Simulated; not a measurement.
# Phonons of hexagonal BN

BN, hexagonal, space group P6₃/mmc (No. 194), with a = 2.488 Å and c = 6.492 Å. Frequencies computed with LDA by linear response on a 6 × 6 × 2 mesh of wavevectors (a plane-wave cutoff of 420 eV and 12 × 12 × 4 k-points), at the computed lattice constants. The density of states beside it is slightly smoothed.

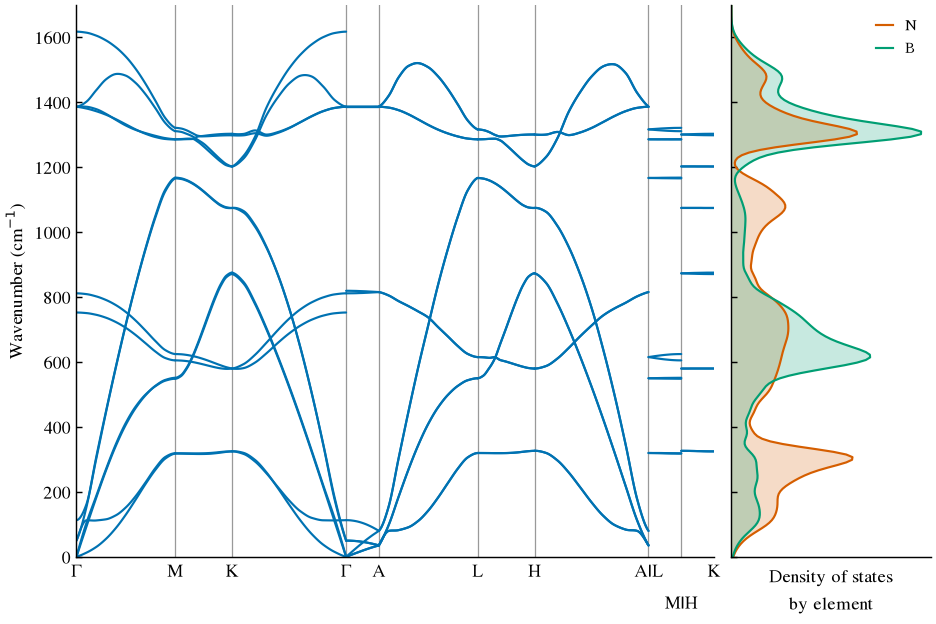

**How many atoms does the primitive cell hold, judging by the number of branches?** Four: there are 12 branches, three for each atom.

**Which of the acoustic branches coincide along a line from Γ?** Along Γ–A, for example, the two lowest branches coincide: they are the transverse acoustic pair, which reaches 35.2 cm⁻¹ at A.

**What is the highest frequency on the path, in cm⁻¹ and in THz?** 1617 cm⁻¹, which is 48.47 THz.

Close to Γ the long-range electric field of the longitudinal optical vibrations matters: towards M the highest mode starts at 1617 cm⁻¹, while without that field no zone-centre mode would lie above 1386 cm⁻¹. The splitting depends on the direction from which Γ is reached, so some branches jump there.

Run time: 1.8 min on 4 threads of Arm Neoverse V2, shared host (DFPT phonons, LDA, BN, 4 atoms, k-mesh 12×12×4, cutoff 420 eV, q-mesh 6×6×2).
